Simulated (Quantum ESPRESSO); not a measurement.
## ZnSe (Stilleite): functionals and potentials for phonons

Aim: how far do the phonons of ZnSe (Stilleite) hang on the functional and the potentials?

Method: DFT LDA, scalar-relativistic, plane waves, PseudoDojo norm-conserving pseudopotentials, in Quantum ESPRESSO 7.5.

Experimental background.

“Phonon-based partition of (ZnSe-like) semiconductor mixed crystals on approach to their pressure-induced structural transition” (2020, arxiv:2008.07187) quotes from earlier work for ZnSe, zincblende (pure ZnSe, earlier work): Raman mode (TO) about 207 cm⁻¹ [Literature Raman frequency quoted as a normalising parameter in the cross-section model].

Most raw output is cut from this account.

## (1) The structure

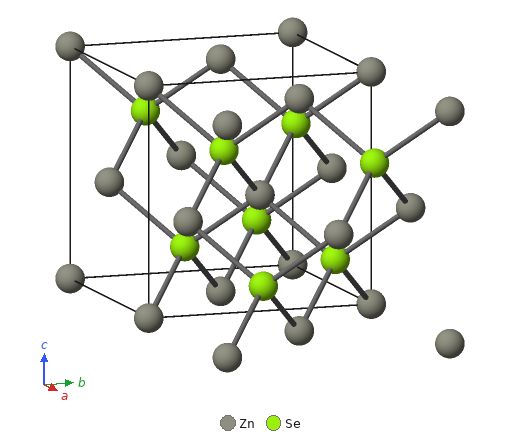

The starting structure, seen slightly off an axis (zinc grey, selenium green). 2×1×1 cells are drawn. This picture shows the conventional cell, with its axes. Bonds to atoms that aren't drawn are left out. Some periodic images of atoms are drawn too.

## (2) A probe with smearing

Before anything dear is run, a loose run with smearing shows whether this is a metal and how far the cell is from rest.

The input, probe.in:

```
 &control
    calculation='scf',
    prefix='x',
    outdir='./tmp',
    pseudo_dir='./pseudo',
    tprnfor=.true.,
    tstress=.true.,
    verbosity='high',
 /
 &system
    ibrav=0,
    nat=2,
    ntyp=2,
    ecutwfc=86.0,
    occupations='smearing',
    smearing='gaussian',
    degauss=0.01,
 /
 &electrons
    conv_thr=1.0d-07,
    mixing_beta=0.7,
    electron_maxstep=100,
 /
ATOMIC_SPECIES
 Zn     65.3800  Zn.upf
 Se     78.9710  Se.upf
CELL_PARAMETERS angstrom
    -2.833800000    0.000000000    2.833800000
     0.000000000    2.833800000    2.833800000
    -2.833800000    2.833800000    0.000000000
ATOMIC_POSITIONS crystal
 Zn     0.000000000   0.000000000   0.000000000
 Se     0.250000000   0.250000000   0.250000000
K_POINTS automatic
 6 6 6 0 0 0
```

Command:

```console
> OMP_NUM_THREADS=1 mpirun -n 4 pw.x -nk 4 -in probe.in > probe.out
```

Run time: 6.8 s. Hardware: 4 MPI ranks of Arm Neoverse V1, shared host.

This step gave:

```yaml
volume_per_atom: 22.76 Å³
pressure: -3.507 GPa
gap_on_the_k_mesh: 1.028 eV
```

A gap of 1.0 eV opens on this mesh, so the crystal is taken as an insulator; the start stands at -3.5 GPa.

## (3) Relaxation

The relaxation runs at a cutoff a fifth above that of the response, since stress converges more slowly with the basis than frequencies do. Forces and stress are brought to rest with tight thresholds.

The input, relax.in:

```
 &control
    calculation='vc-relax',
    prefix='x',
    outdir='./tmp',
    pseudo_dir='./pseudo',
    tprnfor=.true.,
    tstress=.true.,
    forc_conv_thr=2.0d-05,
    etot_conv_thr=1.0d-07,
    nstep=40,
 /
 &system
    ibrav=0,
    nat=2,
    ntyp=2,
    ecutwfc=103,
    occupations='fixed',
    nbnd=20,
 /
 &electrons
    conv_thr=1.0d-11,
    mixing_beta=0.7,
    electron_maxstep=100,
 /
 &ions
 /
 &cell
    press_conv_thr=0.2,
 /
ATOMIC_SPECIES
 Zn     65.3800  Zn.upf
 Se     78.9710  Se.upf
CELL_PARAMETERS angstrom
    -2.833800000    0.000000000    2.833800000
     0.000000000    2.833800000    2.833800000
    -2.833800000    2.833800000    0.000000000
ATOMIC_POSITIONS crystal
 Zn     0.000000000   0.000000000   0.000000000
 Se     0.250000000   0.250000000   0.250000000
K_POINTS automatic
 8 8 8 0 0 0
```

Command:

```console
> OMP_NUM_THREADS=1 mpirun -n 4 pw.x -nk 4 -in relax.in > relax.out
```

Elapsed: 1.7 min, on 4 MPI ranks.

Step by step:

```csv
step,energy less that of the first step (eV),largest force (eV/Å),pressure (GPa),volume (Å³)
1,0.0000,0.0000,-3.50,45.51
2,-0.0150,0.0000,-2.44,44.70
3,-0.0267,0.0000,-0.65,43.51
4,-0.0275,0.0000,0.04,43.10
5,-0.0275,0.0000,0.00,43.12
6,-0.0275,0.0000,0.00,43.12
7,-0.0274,0.0000,0.00,43.12
```

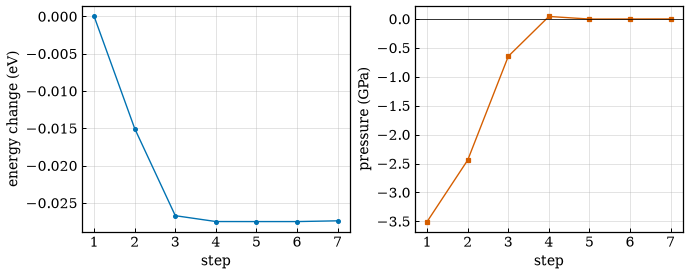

Energy and pressure along the relaxation.

```csv
"conventional cell, symmetrised",before,after,change
a (Å),5.668,5.567,-1.8 %
b (Å),5.668,5.567,-1.8 %
c (Å),5.668,5.567,-1.8 %
volume (Å³/atom),22.76,21.56,-5.3 %
```

Final coordinates:

```
Zn Se
1.0
    -2.78329    0.00000    2.78329
     0.00000    2.78329    2.78329
    -2.78329    2.78329    0.00000
Zn Se
1 1
Direct
  0.00000 0.00000 0.00000
  0.25000 0.25000 0.25000
```

The last row of the table of steps is pw.x's closing run on a basis chosen anew for the final cell, so its energy can jump.

This step gave:

| Item | Value |
| --- | --- |
| volume per atom | 21.56 Å³ |
| pressure | 0.001 GPa |
| gap on the k-mesh | 1.249 eV |

The volume changes by -5.3 % from the cell with which this run began.

## (4) Self-consistent run for the response

Perturbation theory inherits every error of the wavefunctions, so the threshold is set near the limit of the arithmetic. With a gap, occupations are fixed, which also allows the response to an electric field.

The input, scf.in:

```
 &control
    calculation='scf',
    prefix='x',
    outdir='./tmp',
    pseudo_dir='./pseudo',
    tprnfor=.true.,
    tstress=.true.,
 /
 &system
    ibrav=0,
    nat=2,
    ntyp=2,
    ecutwfc=86.0,
    occupations='fixed',
    nbnd=20,
 /
 &electrons
    conv_thr=1.0d-12,
    mixing_beta=0.7,
    electron_maxstep=100,
 /
ATOMIC_SPECIES
 Zn     65.3800  Zn.upf
 Se     78.9710  Se.upf
CELL_PARAMETERS angstrom
    -2.783292649    0.000000000    2.783292649
     0.000000000    2.783292649    2.783292649
    -2.783292649    2.783292649    0.000000000
ATOMIC_POSITIONS crystal
 Zn     0.000000000   0.000000000   0.000000000
 Se     0.250000000   0.250000000   0.250000000
K_POINTS automatic
 8 8 8 0 0 0
```

Command:

```console
> OMP_NUM_THREADS=1 mpirun -n 4 pw.x -nk 4 -in scf.in > scf.out
```

Run time: 15 s. Hardware: 4 MPI ranks; 59 s of CPU time.

Read from the output:

```yaml
pressure: 0 GPa
gap_on_the_k_mesh: 1.250 eV
```

The cell stands at 0 GPa, close enough for phonons.

## (5) Zone-centre response

At q = 0 one unit cell holds all displacements; symmetry groups them into irreducible representations that are solved one by one. The response to a field gives ε∞ and the Born charges, which polar modes need.

The input, ph.in:

```
phonons
 &inputph
    prefix='x',
    outdir='./tmp',
    fildyn='g.dyn',
    tr2_ph=1.0d-18,
    epsil=.true.,
 /
0.000000000000 0.000000000000 0.000000000000
```

Command:

```console
> OMP_NUM_THREADS=1 mpirun -n 4 ph.x -nk 4 -in ph.in > ph.out
```

Wall time 7.7 min (4 MPI ranks).

Read from the output:

| Quantity | Value |
| --- | --- |
| miss of the charge sum rule | 0.05121 e |
| largest acoustic frequency at the zone centre before the sum rule | -1.57 cm⁻¹ |
| highest optical zone-centre mode (no LO-TO term) | 219.3 cm⁻¹ |
| lowest optical zone-centre mode | 219.3 cm⁻¹ |
| mean high-frequency dielectric constant | 8.348 |
| largest Born charge in size (third of the trace) | 2.030 e |

Born charge (rows field, columns displacement), before the sum rule (e), principal values of the symmetric part by kind of site:

```csv
atom,atoms with these values,low,middle,high,mean
Zn1,1,1.98,1.98,1.98,1.98
Se2,1,-2.03,-2.03,-2.03,-2.03
```

In full for Se2:

```
-2.03  0.00  0.00
 0.00 -2.03  0.00
 0.00  0.00 -2.03
```

High-frequency dielectric tensor:

```
8.35 0.00 0.00
0.00 8.35 0.00
0.00 0.00 8.35
```

The acoustic modes at Γ come out as far as 1.6 cm⁻¹ from zero, where they should vanish, a small numerical error; the Born charges miss their sum rule by 0.051 e, too much: mesh or cutoff is short for the field response.

## (6) Modes with the sum rule

A rigid shift of the crystal must cost nothing, but grids and finite bases break this; the acoustic sum rule is imposed before the matrix is diagonalised again. With Born charges the intensities follow, and the static dielectric tensor.

The input, dynmat.in:

```
 &input
    fildyn='g.dyn',
    asr='simple',
    fileig='dynmat.eig',
    lperm=.true.,
 /
```

Command:

```console
> dynmat.x -in dynmat.in > dynmat.out
```

Elapsed: 0.46 s, on 1 thread.

This step gave:

- mean static dielectric constant: 11.01

Unit eigenvectors of the mass-weighted matrix after the sum rule; no LO-TO term. Modes at Γ, with each element's share of the kinetic energy:

```csv
mode,frequency (cm⁻¹),symmetry,Zn %,Se %
1,0.0,acoustic,45,55
2,0.0,acoustic,45,55
3,0.0,acoustic,45,55
4,219.3,T2,55,45
5,219.3,T2,55,45
6,219.3,T2,55,45
```

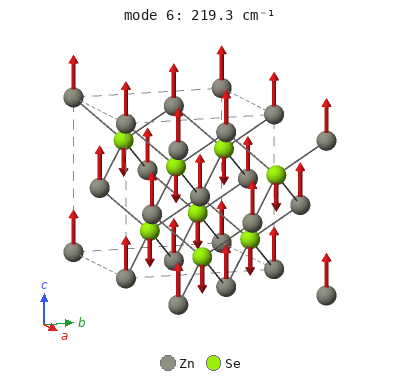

Displacement patterns of mode 6 at Γ; arrows are exaggerated. Bonds to atoms that aren't drawn are left out. 2×1×1 conventional cells are drawn. Some periodic images of atoms are drawn too.

Degenerate modes summed, no LO-TO term. Lines of the infrared spectrum (strongest = 100):

```csv
position (cm⁻¹),lines merged,label,"IR intensity, relative"
219,3,T2,100
```

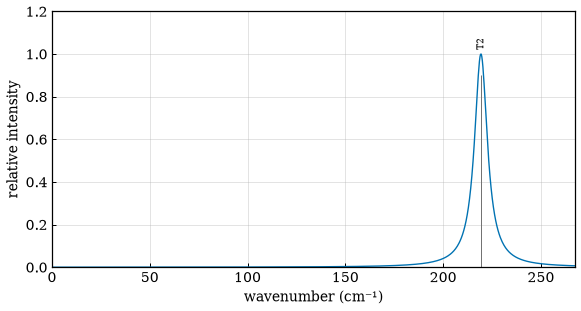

The infrared spectrum, broadened with Lorentzians of width 8 cm⁻¹; bars mark the lines.

Static dielectric tensor (ions relaxed, fixed cell):

```
11.01  0.00  0.00
 0.00 11.01  0.00
 0.00  0.00 11.01
```

The rule moves no optical mode by more than 0.1 cm⁻¹.

## (7) Modes along a direction of q (1 0 0)

A longitudinal polar mode sets up a macroscopic field that stiffens it; the term hangs on the direction from which q goes to zero.

The input, dynmat.in:

```
 &input
    fildyn='g.dyn',
    asr='simple',
    fileig='dynmat.eig',
    q(1)=1.0,
    q(2)=0.0,
    q(3)=0.0,
 /
```

Command:

```console
> dynmat.x -in dynmat.in > dynmat.out
```

The job ended after 0.45 s (1 thread).

Read from the output:

```
highest mode moved by the LO-TO term : 251.9 cm⁻¹
```

Zone-centre frequencies as printed; negative means imaginary. Modes:

```csv
mode,frequency (cm⁻¹)
1,0
2,0
3,0
4,219.3
5,219.3
6,251.9
```

The field moves one mode, from 219 to 252 cm⁻¹; the others stay.

## (8) Relaxation, PBE, PseudoDojo NC

Each level has its own equilibrium cell, and frequencies belong to that cell.

The potential files change with the level, under the same file names as before.

This step: DFT PBE, scalar-relativistic, plane waves, PseudoDojo norm-conserving pseudopotentials (Quantum ESPRESSO 7.5).

relax.in, as its differences from that of step 3:

```diff
@@ -33,5 +33,5 @@
 CELL_PARAMETERS angstrom
-    -2.833800000    0.000000000    2.833800000
-     0.000000000    2.833800000    2.833800000
-    -2.833800000    2.833800000    0.000000000
+    -2.783292649    0.000000000    2.783292649
+     0.000000000    2.783292649    2.783292649
+    -2.783292649    2.783292649    0.000000000
 ATOMIC_POSITIONS crystal
```

Command:

```console
> OMP_NUM_THREADS=1 mpirun -n 4 pw.x -nk 4 -in relax.in > relax.out
```

It took 1.8 min on 4 MPI ranks.

The steps of the relaxation:

```csv
step,energy less that of the first step (eV),largest force (eV/Å),pressure (GPa),volume (Å³)
1,0.0000,0.0000,6.12,43.12
2,-0.0412,0.0000,3.65,44.48
3,-0.0645,0.0000,1.31,46.01
4,-0.0684,0.0000,0.12,46.91
5,-0.0685,0.0000,0.01,47.01
6,-0.0685,0.0000,0.00,47.01
7,-0.0686,0.0000,0.00,47.01
```

```csv
"conventional cell, symmetrised",before,after,change
a (Å),5.567,5.729,+2.9 %
b (Å),5.567,5.729,+2.9 %
c (Å),5.567,5.729,+2.9 %
volume (Å³/atom),21.56,23.50,+9.0 %
```

The relaxed structure:

```cif
data_structure
_symmetry_space_group_name_H-M 'P 1'
_symmetry_Int_Tables_number 1
_cell_length_a 4.0510
_cell_length_b 4.0510
_cell_length_c 4.0510
_cell_angle_alpha 60.000
_cell_angle_beta 60.000
_cell_angle_gamma 60.000
_cell_volume 47.01
loop_
_atom_site_label
_atom_site_type_symbol
_atom_site_fract_x
_atom_site_fract_y
_atom_site_fract_z
_atom_site_occupancy
Zn1 Zn 0.00000 0.00000 0.00000 1
Se2 Se 0.25000 0.25000 0.25000 1
```

Numbers from this step:

| Quantity | Value |
| --- | --- |
| volume per atom | 23.50 Å³ |
| pressure | 0.004 GPa |
| gap on the k-mesh | 1.162 eV |

The volume changes by +9.0 % from the cell with which this run began.

## (9) Self-consistent run for the response, PBE, PseudoDojo NC

scf.in, as its differences from that of step 4:

```diff
@@ -25,5 +25,5 @@
 CELL_PARAMETERS angstrom
-    -2.783292649    0.000000000    2.783292649
-     0.000000000    2.783292649    2.783292649
-    -2.783292649    2.783292649    0.000000000
+    -2.864482450    0.000000000    2.864482450
+     0.000000000    2.864482450    2.864482450
+    -2.864482450    2.864482450    0.000000000
 ATOMIC_POSITIONS crystal
```

Command:

```console
> OMP_NUM_THREADS=1 mpirun -n 4 pw.x -nk 4 -in scf.in > scf.out
```

The job ended after 16 s (4 MPI ranks; 63 s of CPU time).

## (10) Linear response at Γ, PBE, PseudoDojo NC

It starts from a fresh copy of the ground state of step 9.

ph.in is that of step 5.

Command:

```console
> OMP_NUM_THREADS=1 mpirun -n 4 ph.x -nk 4 -in ph.in > ph.out
```

The job ended after 8.7 min (4 MPI ranks; 35 min of CPU time).

Numbers from this step:

```
miss of the charge sum rule                                       : 0.04216 e
largest acoustic frequency at the zone centre before the sum rule : 3.52 cm⁻¹
highest optical zone-centre mode (no LO-TO term)                  : 195.8 cm⁻¹
lowest optical zone-centre mode                                   : 195.8 cm⁻¹
mean high-frequency dielectric constant                           : 8.187
largest Born charge in size (third of the trace)                  : 2.154 e
```

Born charge (rows field, columns displacement), before the sum rule (e), principal values of the symmetric part by kind of site:

```csv
atom,atoms with these values,low,middle,high,mean
Zn1,1,2.11,2.11,2.11,2.11
Se2,1,-2.15,-2.15,-2.15,-2.15
```

In full for Zn1:

```
2.11 0.00 0.00
0.00 2.11 0.00
0.00 0.00 2.11
```

The acoustic modes at Γ come out as far as 3.5 cm⁻¹ from zero, where they should vanish, a small numerical error; the Born charges miss their sum rule by 0.042 e, which is fair.

## (11) Modes with the sum rule, PBE, PseudoDojo NC

The input, dynmat.in:

```
 &input
    fildyn='g.dyn',
    asr='simple',
    fileig='dynmat.eig',
    lperm=.true.,
 /
```

Command:

```console
> dynmat.x -in dynmat.in > dynmat.out
```

Run time: 0.45 s. Hardware: 1 thread.

Read from the output:

```
mean static dielectric constant : 11.66
```

Unit eigenvectors of the mass-weighted matrix after the sum rule; no LO-TO term. The modes at Γ (shares of kinetic energy by element, %):

```csv
mode,frequency (cm⁻¹),symmetry,Zn %,Se %
1,0.0,acoustic,45,55
2,0.0,acoustic,45,55
3,0.0,acoustic,45,55
4,195.8,T2,55,45
5,195.8,T2,55,45
6,195.8,T2,55,45
```

With PBE and PseudoDojo NC the highest optical mode lies at 196 cm⁻¹, -10.7 % from the first level, in a cell 9.0 % larger.

## (12) Check by a frozen phonon, PBE, PseudoDojo NC

The atoms are moved along one mode, by 0.015 Å at most in any Cartesian component, and the restoring forces give its frequency without the response code: a check of the response kernel of this functional.

The input, frozen.in:

```
 &control
    calculation='scf',
    prefix='x',
    outdir='./tmp',
    pseudo_dir='./pseudo',
    tprnfor=.true.,
 /
 &system
    ibrav=0,
    nat=2,
    ntyp=2,
    ecutwfc=86.0,
    occupations='fixed',
    nbnd=20,
 /
 &electrons
    conv_thr=1.0d-11,
    mixing_beta=0.7,
    electron_maxstep=100,
 /
ATOMIC_SPECIES
 Zn     65.3800  Zn.upf
 Se     78.9710  Se.upf
CELL_PARAMETERS angstrom
    -2.864482450    0.000000000    2.864482450
     0.000000000    2.864482450    2.864482450
    -2.864482450    2.864482450    0.000000000
ATOMIC_POSITIONS crystal
 Zn    -0.002618274   0.002618274  -0.002618274
 Se     0.252167813   0.247832187   0.252167813
K_POINTS automatic
 8 8 8 0 0 0
```

Command:

```console
> OMP_NUM_THREADS=1 mpirun -n 4 pw.x -nk 4 -in frozen.in > frozen.out
```

It took 45 s on 4 MPI ranks; 3 min of CPU time.

Numbers from this step:

| Item | Value |
| --- | --- |
| gap on the k-mesh | 1.132 eV |
| frequency from the forces | 195.8 cm⁻¹ |
| frequency from linear response | 195.8 cm⁻¹ |

The forces give 195.8 cm⁻¹ against 195.8 cm⁻¹ from linear response after the sum rule.

## (13) Relaxation, PBE+D3(BJ), GBRV ultrasoft

The potential files change with the level, under the same file names as before.

This step: DFT PBE+D3(BJ), scalar-relativistic, plane waves, GBRV ultrasoft pseudopotentials (Quantum ESPRESSO 7.5).

relax.in, as its differences from that of step 8:

```diff
@@ -15,5 +15,9 @@
     ntyp=2,
-    ecutwfc=103,
+    ecutwfc=54,
+    ecutrho=324.0,
     occupations='fixed',
-    nbnd=20,
+    nbnd=15,
+    vdw_corr='grimme-d3',
+    dftd3_version=4,
+    dftd3_threebody=.false.,
  /
```

Command:

```console
> OMP_NUM_THREADS=1 mpirun -n 4 pw.x -nk 4 -in relax.in > relax.out
```

Run time: 44 s. Hardware: 4 MPI ranks.

Relaxation path:

```csv
step,energy less that of the first step (eV),largest force (eV/Å),pressure (GPa),volume (Å³)
1,0.0000,0.0000,3.36,43.12
2,-0.0125,0.0000,2.04,43.87
3,-0.0195,0.0000,0.71,44.69
4,-0.0205,0.0000,0.03,45.14
5,-0.0205,0.0000,0.00,45.17
6,-0.0205,0.0000,0.00,45.17
7,-0.0225,0.0000,0.07,45.17
```

```csv
"conventional cell, symmetrised",before,after,change
a (Å),5.567,5.653,+1.6 %
b (Å),5.567,5.653,+1.6 %
c (Å),5.567,5.653,+1.6 %
volume (Å³/atom),21.56,22.58,+4.7 %
```

Final coordinates:

```
Zn Se
1.0
    -2.82659    0.00000    2.82659
     0.00000    2.82659    2.82659
    -2.82659    2.82659    0.00000
Zn Se
1 1
Cartesian
  0.0000 0.0000 0.0000
  -1.4133 1.4133 1.4133
```

Numbers from this step:

```
volume per atom   : 22.58 Å³
pressure          : 0.067 GPa
gap on the k-mesh : 1.314 eV
```

The volume changes by +4.7 % from the cell with which this run began.

## (14) Self-consistent run for the response, PBE+D3(BJ), GBRV ultrasoft

scf.in, as its differences from that of step 9:

```diff
@@ -12,5 +12,9 @@
     ntyp=2,
-    ecutwfc=86.0,
+    ecutwfc=45.0,
+    ecutrho=270.0,
     occupations='fixed',
-    nbnd=20,
+    nbnd=15,
+    vdw_corr='grimme-d3',
+    dftd3_version=4,
+    dftd3_threebody=.false.,
  /
@@ -25,5 +29,5 @@
 CELL_PARAMETERS angstrom
-    -2.864482450    0.000000000    2.864482450
-     0.000000000    2.864482450    2.864482450
-    -2.864482450    2.864482450    0.000000000
+    -2.826592810    0.000000000    2.826592810
+     0.000000000    2.826592810    2.826592810
+    -2.826592810    2.826592810    0.000000000
 ATOMIC_POSITIONS crystal
```

Command:

```console
> OMP_NUM_THREADS=1 mpirun -n 4 pw.x -nk 4 -in scf.in > scf.out
```

It took 7.7 s on 4 MPI ranks.

Read from the output:

- pressure: -0.09400 GPa
- gap on the k-mesh: 1.313 eV

## (15) Hessian of the dispersion term, PBE+D3(BJ), GBRV ultrasoft

The dispersion term is no part of the electronic response, so its second derivatives are made apart and read by ph.x.

The input, d3hess.in:

```
 &input
    prefix='x',
    outdir='./tmp',
    step=0.001,
 /
```

Command:

```console
> d3hess.x -in d3hess.in > d3hess.out
```

Wall time 1.9 s (1 thread).

## (16) Linear response at Γ, PBE+D3(BJ), GBRV ultrasoft

It starts from a fresh copy of the ground state of step 14.

ph.in is that of step 10.

Command:

```console
> OMP_NUM_THREADS=1 mpirun -n 4 ph.x -nk 4 -in ph.in > ph.out
```

Wall time 3.4 min (4 MPI ranks).

Read from the output:

| Item | Value |
| --- | --- |
| miss of the charge sum rule | 0.04423 e |
| largest acoustic frequency at the zone centre before the sum rule | 2.56 cm⁻¹ |
| highest optical zone-centre mode (no LO-TO term) | 209.6 cm⁻¹ |
| lowest optical zone-centre mode | 209.6 cm⁻¹ |
| mean high-frequency dielectric constant | 7.880 |
| largest Born charge in size (third of the trace) | 2.092 e |

Born charge (rows field, columns displacement), before the sum rule (e), principal values of the symmetric part by kind of site:

```csv
atom,atoms with these values,low,middle,high,mean
Zn1,1,2.05,2.05,2.05,2.05
Se2,1,-2.09,-2.09,-2.09,-2.09
```

In full for Se2:

```
-2.09  0.00  0.00
 0.00 -2.09  0.00
 0.00  0.00 -2.09
```

The acoustic modes at Γ come out as far as 2.6 cm⁻¹ from zero, where they should vanish, a small numerical error; the Born charges miss their sum rule by 0.044 e, which is fair.

## (17) Modes with the sum rule, PBE+D3(BJ), GBRV ultrasoft

dynmat.in is that of step 11.

Command:

```console
> dynmat.x -in dynmat.in > dynmat.out
```

It took 0.46 s on 1 thread.

Read from the output:

- mean static dielectric constant: 10.85

Unit eigenvectors of the mass-weighted matrix after the sum rule; no LO-TO term. Modes at Γ, with each element's share of the kinetic energy:

```csv
mode,frequency (cm⁻¹),symmetry,Zn %,Se %
1,0.0,acoustic,45,55
2,0.0,acoustic,45,55
3,0.0,acoustic,45,55
4,209.6,T2,55,45
5,209.6,T2,55,45
6,209.6,T2,55,45
```

With PBE+D3(BJ) and GBRV ultrasoft the highest optical mode lies at 210 cm⁻¹, -4.4 % from the first level, in a cell 4.7 % larger.

(Part 1 of 2 ends here.)

[Host names and launcher messages were left out of these logs when they were recorded.]

[Logs are printed without paths, hosts, clocks, repeated set-up lines and the standing remarks that a program may print on its own settings, such as how far it seeks lower states.]

[Hosts, paths, dates, database ids (printed as entryN), source tags and the programs' standing remarks are cut or masked in the printed files.]
